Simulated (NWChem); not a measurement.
# NH (SMILES [NH]) at UM06-2X/6-31G(d) (spherical functions)

We compute a structure relaxation of NH. 

The results are computed with NWChem 7.3.0.

8 further runs of the same task are left out: 8 set aside as unsound or not needed.

### 1 Starting point

NH has 2 atoms, charge 0, and is taken as a triplet. As SMILES, `[NH]`. Geometry: the measured bond length. The run starts from this shape.

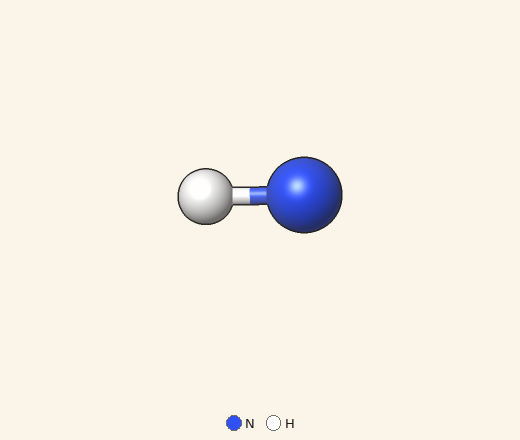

The structure, seen from a chosen angle (nitrogen blue, hydrogen white).

### 2 A geometry optimisation at UM06-2X/6-31G(d) (spherical functions)

work.nw

```
start work
memory total 2200 mb
charge 0
geometry units angstrom
N        0.000000       0.000000       0.000000
H        0.000000       0.000000       1.036210
end
basis spherical bse
* library 6-31G*
end
dft
xc m06-2x
mult 3
grid fine
convergence energy 0.0001
maxiter 100
mulliken
noprint "final vectors analysis"
end
driver
tight
maxiter 40
end
task dft optimize
```

Command:

```sh
$ nwchem work.nw > work.out
```

What values should one expect? Wanted: total energy at the end; dipole moment; bond length; ⟨S²⟩.

Answer, from the run:

Level: UM06-2X/6-31G* (spherical functions).

| quantity | value |
| --- | --- |
| total energy at the end | -55.18938 Eh |
| dipole moment | 1.64 D |
| bond length | 1.044 Å |
| ⟨S²⟩ | 2.006 |

What this shows: At the final geometry: Bond lengths: N1–H2 1.044 Å. The optimisation took 3 steps and changed the energy by -0.001 eV. The measured bond length is 1.036 Å (Huber and Herzberg, Constants of Diatomic Molecules); the computed value is 0.008 Å (0.8 %) too high.

**Sources of the measured values.**

Huber and Herzberg, Constants of Diatomic Molecules quotes, for the gas: bond length 1.03621 Å.

The NWChem run behind this (2 atoms in its input) took 1.4 s of wall time on one thread of Intel Xeon Platinum 8375C (Ice Lake). The host was shared with other jobs.
